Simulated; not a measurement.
# How the atoms sit in SrB₆

SrB₆, cubic, space group Pm3̄m (No. 221), with a = 4.173 Å. This is the relaxed structure, by PBEsol.

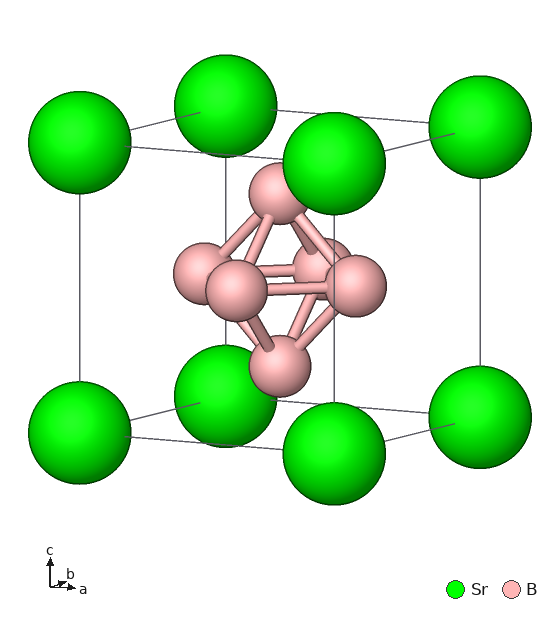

An atom on a face belongs half to this cell, one on an edge a quarter and one at a corner an eighth, since the neighbouring cells share it. That gives:

| element | place | drawn | share of each | atoms |
| --- | --- | --- | --- | --- |
| Sr | at a corner | 8 | 1/8 | 1 |
| B | inside | 6 | 1 | 6 |

So the cell holds 1 Sr and 6 B, which is one formula unit of SrB₆.

Its volume is 72.66 Å³ and the atoms in it weigh 152.48 u, so the density is 152.48 × 1.6605 / 72.66 = 3.48 g/cm³.

Measured cost: 5.7 s on 4 threads of Intel Xeon Platinum 8259CL at 2.50GHz (Skylake/Cascade Lake), shared host (cell relaxation, PBEsol, SrB6, 7 atoms, k-mesh 8×8×8, cutoff 420 eV).
